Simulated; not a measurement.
# LaRhSi₃: phonon dispersion

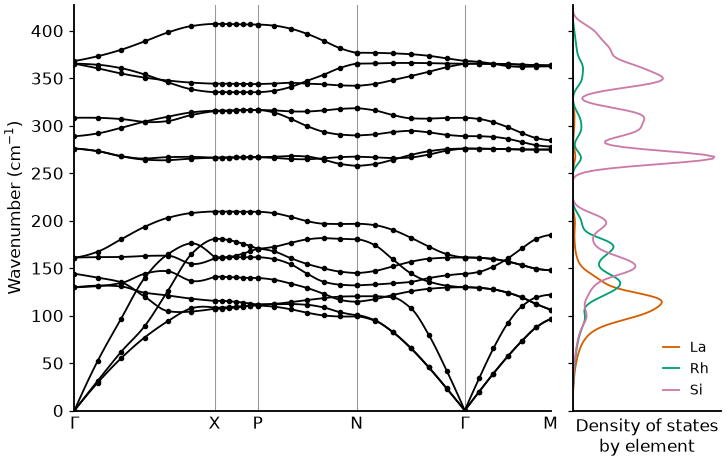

LaRhSi₃ (space group I4mm, No. 107), a = 4.239 Å and c = 9.793 Å. The phonons were computed with PBEsol by linear response on a 4 × 4 × 4 mesh of wavevectors, at the computed lattice constants. The density of states is smoothed a little. Dots mark the points of the path between which the lines are smooth curves.

With five atoms in the primitive cell there are 15 branches, three of them acoustic. The highest frequency on these lines is 407 cm⁻¹, at X. Between 210 and 258 cm⁻¹ there are no modes; this gap parts the lower 8 branches from the upper 7. The density of states peaks near 267 cm⁻¹; half of all modes lie below 194 cm⁻¹. Along Γ–M, for example, the two lowest branches coincide: they are the transverse acoustic pair, which reaches 96.0 cm⁻¹ at M. At 300 K the thermal energy kT corresponds to 209 cm⁻¹; the harmonic heat capacity then reaches 90 % of the classical 3R per mole of atoms.

Cost of the run (DFPT phonons and electron-phonon coupling, PBEsol, LaSi3Rh, 5 atoms, k-mesh 12×12×12, cutoff 420 eV, q-mesh 4×4×4, dense mesh 20×20×20): 5.4 min of wall time on 1 × NVIDIA GB200 (shared by up to 2 runs) with 16 threads of Arm Neoverse V2, shared host.
